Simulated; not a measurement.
# CH8AlGaSi: reading failed and doubtful runs

3 inputs were typed for CH8AlGaSi. Each is run as it stands; the log then has to tell whether the result can be used.

Computed with an electronic-structure code, Gaussian basis. Level: the settings change from run to run.

**1. The relaxed structure**

An earlier PBE0-D4 in a triple-zeta def2 set relaxation fixed the geometry.

SMILES `C[SiH2][AlH][GaH2]`, 12 atoms, charge 0, spin multiplicity 1.

Atoms are counted from 1 here; the program's logs count them from 0.

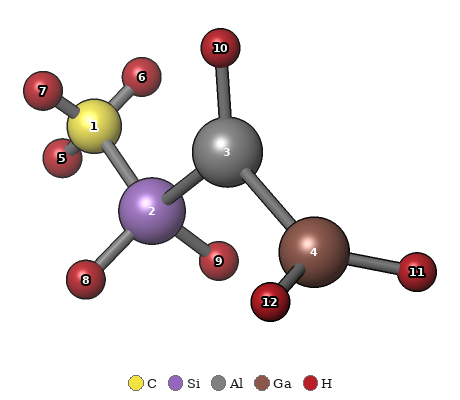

The geometry (carbon yellow, silicon purple, aluminium grey, gallium brown, hydrogen red); atoms are numbered from 1 in the order of the file.

**2. Try 1**

Contents of in.yaml:

```yaml
crystal:
  periodic: [false, false, false]
  atoms:
    - {symbol: C, position_ang: [-0.091583, 2.567502, 0.145272]}
    - {symbol: Si, position_ang: [-0.741201, 0.808567, -0.029082]}
    - {symbol: Al, position_ang: [0.949084, -0.980291, 0.094759]}
    - {symbol: Ga, position_ang: [0.323787, -3.395292, -0.209191]}
    - {symbol: H, position_ang: [-0.907015, 3.291728, 0.084333]}
    - {symbol: H, position_ang: [0.627486, 2.794555, -0.644780]}
    - {symbol: H, position_ang: [0.413116, 2.699696, 1.104720]}
    - {symbol: H, position_ang: [-1.765615, 0.554025, 1.032019]}
    - {symbol: H, position_ang: [-1.475981, 0.680239, -1.326208]}
    - {symbol: H, position_ang: [2.473190, -0.589646, 0.379130]}
    - {symbol: H, position_ang: [0.316411, -4.106863, -1.621452]}
    - {symbol: H, position_ang: [-0.121677, -4.324209, 0.990478]}
basis:
  gaussian: {orbitals: def2-TZVPP, fitting: {mean_field: cc-pVTZ-jkfit}}
total_charge: -2
magnetization: {spin_polarized: true, initial_magnetization: 0}
hamiltonian: {xc: {name: BLYP}, dispersion: d4, pseudopotentials: {relativity: scalar}}
output: {forces: true}
```

Command:

```
> dft run in.yaml --threads 4 --pin off --events-out ev --progress --plain --max-ram 10444MiB
```

The log of the run, shortened:

```text
Functional definition: BLYP
  name "BLYP"
  cite "Becke, Phys. Rev. A 38, 3098 (1988) doi:10.1103/PhysRevA.38.3098"
  cite "Lee, Yang & Parr, Phys. Rev. B 37, 785 (1988) doi:10.1103/PhysRevB.37.785"
[...]
768 factors; integrals over basis functions are off by at most 9.9e-1 eV
[...]
mean field -68454.19870363 eV, -2515.6454024361 hartree, gradient 7.5e-6 eV, S^2 1.006607; 9 other end points of the search recorded, 0 dependent functions left out
[...]
reference -68454.19916634 eV, -2515.6454194403 hartree; 37, 37 occupied and 238, 238 virtual orbitals, 768 factors
Total energy: -68454.92215365 eV, -2515.6719887337 hartree
Relativity: scalar
Atom 0 at    -0.091583     2.567502     0.145272 Å, force    -0.286876     0.680307     0.008639 eV/Å
Atom 1 at    -0.741201     0.808567    -0.029082 Å, force     1.123273    -1.744292     0.043306 eV/Å
Atom 2 at     0.949084    -0.980291     0.094759 Å, force    -0.246766    -0.594185    -0.131174 eV/Å
Atom 3 at     0.323787    -3.395292    -0.209191 Å, force     0.264200     0.792742     0.109590 eV/Å
Atom 4 at    -0.907015     3.291728     0.084333 Å, force    -0.178725     0.521351     0.013039 eV/Å
Atom 5 at     0.627486     2.794555    -0.644780 Å, force     0.141085    -0.022410    -0.168665 eV/Å
Atom 6 at     0.413116     2.699696     1.104720 Å, force     0.097390    -0.026872     0.195832 eV/Å
Atom 7 at    -1.765615     0.554025     1.032019 Å, force    -0.530263     0.424192     0.102737 eV/Å
Atom 8 at    -1.475981     0.680239    -1.326208 Å, force    -0.470813     0.391995    -0.169637 eV/Å
Atom 9 at     2.473190    -0.589646     0.379130 Å, force     0.407169     0.429749     0.119605 eV/Å
Atom 10 at     0.316411    -4.106863    -1.621452 Å, force    -0.115641    -0.401341    -0.355263 eV/Å
Atom 11 at    -0.121677    -4.324209     0.990478 Å, force    -0.204033    -0.451237     0.231991 eV/Å
Dipole moment:    -0.365897     0.891393     0.007636 e Å
```

It took 16 s on 4 threads of AMD EPYC 7B13, shared host; peak memory 0.66 GiB.

**Diagnosis.** The run converged, but a converged run isn't a right one. The charge is far from anything that the molecule holds. It asks for charge -2; the species has 0. Its energy belongs to another ion. To mend it, type the charge that the molecule really has.

**3. Try 2**

Contents of in.yaml:

```yaml
crystal:
  periodic: [true, true, true]
  atoms:
    - {symbol: C, position_ang: [-0.091583, 2.567502, 0.145272]}
    - {symbol: Si, position_ang: [-0.741201, 0.808567, -0.029082]}
    - {symbol: Al, position_ang: [0.949084, -0.980291, 0.094759]}
    - {symbol: Ga, position_ang: [0.323787, -3.395292, -0.209191]}
    - {symbol: H, position_ang: [-0.907015, 3.291728, 0.084333]}
    - {symbol: H, position_ang: [0.627486, 2.794555, -0.644780]}
    - {symbol: H, position_ang: [0.413116, 2.699696, 1.104720]}
    - {symbol: H, position_ang: [-1.765615, 0.554025, 1.032019]}
    - {symbol: H, position_ang: [-1.475981, 0.680239, -1.326208]}
    - {symbol: H, position_ang: [2.473190, -0.589646, 0.379130]}
    - {symbol: H, position_ang: [0.316411, -4.106863, -1.621452]}
    - {symbol: H, position_ang: [-0.121677, -4.324209, 0.990478]}
basis:
  gaussian: {orbitals: 6-31G}
hamiltonian: {xc: {name: RPBE}, dispersion: d3bjatm}
output: {forces: true}
```

The command is unchanged.

The log of the run:

```text
Error: YAML parse error: error: line 2 column 3: crystal: missing field `lattice` (a structure is typed as `lattice` and `atoms`, a molecule's as `atoms` in Å alone, or read from a run's directory, `checkpoint`)
 --> <input>:2:3
  |
1 | crystal:
2 |   periodic: [true, true, true]
  |   ^ crystal: missing field `lattice` (a structure is typed as `lattice` and `atoms`, a molecule's as `atoms` in Å alone, or read from a run's directory, `checkpoint`)
3 |   atoms:
4 |     - {symbol: C, position_ang: [-0.091583, 2.567502, 0.145272]}
  |
```

It took 0.05 s on 4 threads of AMD EPYC 7B13, shared host.

**Diagnosis.** The program refused the input. The molecule is marked periodic without a cell. Cure: set periodic to false, or give a lattice.

**4. Try 3**

Contents of in.yaml:

```yaml
crystal:
  periodic: [false, false, false]
  atoms:
    - {symbol: C, position_ang: [-0.091583, 2.567502, 0.145272]}
    - {symbol: Si, position_ang: [-0.741201, 0.808567, -0.029082]}
    - {symbol: Al, position_ang: [0.949084, -0.980291, 0.094759]}
    - {symbol: Ga, position_ang: [0.323787, -3.395292, -0.209191]}
    - {symbol: H, position_ang: [-0.907015, 3.291728, 0.084333]}
    - {symbol: H, position_ang: [0.627486, 2.794555, -0.644780]}
    - {symbol: H, position_ang: [0.413116, 2.699696, 1.104720]}
    - {symbol: H, position_ang: [-1.765615, 0.554025, 1.032019]}
    - {symbol: H, position_ang: [-1.475981, 0.680239, -1.326208]}
    - {symbol: H, position_ang: [2.473190, -0.589646, 0.379130]}
    - {symbol: H, position_ang: [0.316411, -4.106863, -1.621452]}
    - {symbol: H, position_ang: [-0.121677, -4.324209, 0.990478]}
basis:
  gaussian: {orbitals: STO-3G}
magnetization: {spin_polarized: true, initial_magnetization: 2}
hamiltonian: {xc: {name: B3LYP-D3}, dispersion: d3bjatm}
accuracy: high
output: {forces: true}
```

Launched as before.

The log of the run:

```text
Error: YAML parse error: error: line 19 column 19: hamiltonian.xc: no functional is named "B3LYP-D3"; the names, which are not case-sensitive, are SVWN5, SPW92, PBE, PBE0, PBEsol, revPBE, revPBE0, RPBE, rPW86-PBE, HSE06, wPBEh, LC-wPBE, HISS, HF, BLYP, B3LYP, B3LYP5, BHLYP, CAM-B3LYP, r2SCAN, r2SCANh, r2SCAN0, r2SCAN50, B97, wB97, wB97X, wB97X-V, B97M-V, wB97M-V, B2PLYP, B2GP-PLYP, PBE0-DH, PBE-QIDH
  --> <input>:19:19
   |
17 |   gaussian: {orbitals: STO-3G}
18 | magnetization: {spin_polarized: true, initial_magnetization: 2}
19 | hamiltonian: {xc: {name: B3LYP-D3}, dispersion: d3bjatm}
   |                   ^ hamiltonian.xc: no functional is named "B3LYP-D3"; the names, which are not case-sensitive, are SVWN5, SPW92, PBE, PBE0, PBEsol, revPBE, revPBE0, RPBE, rPW86-PBE, HSE06, wPBEh, LC-wPBE, HISS, HF, BLYP, B3LYP, B3LYP5, BHLYP, CAM-B3LYP, r2SCAN, r2SCANh, r2SCAN0, r2SCAN50, B97, wB97, wB97X, wB97X-V, B97M-V, wB97M-V, B2PLYP, B2GP-PLYP, PBE0-DH, PBE-QIDH
20 | accuracy: high
21 | output: {forces: true}
   |
```

Run time: 0.05 s. Hardware: 4 threads of AMD EPYC 7B13, shared host.

What is wrong: Refused before any calculation. The method's name isn't one that the program takes here. It also asks for charge 0 and multiplicity 3, another species or state than the molecule above. Fix: name a functional that the program knows, and set charge and spin to those of the species named.

**5. Summary**

| try | level | ended | cause | time |
| --- | --- | --- | --- | --- |
| 1 | BLYP/def2-TZVPP | converged | the charge is far from anything that the molecule holds | 16 s |
| 2 | RPBE/6-31G | refused | the molecule is marked periodic without a cell | 0.05 s |
| 3 | B3LYP-D3/STO-3G | refused | the method's name isn't one that the program takes here | 0.05 s |

1 converged, 2 refused. A refusal costs next to no computing time. The dangerous case is the input that converges on a wrong geometry, charge, spin, basis or grid: often only a look at the input shows it.
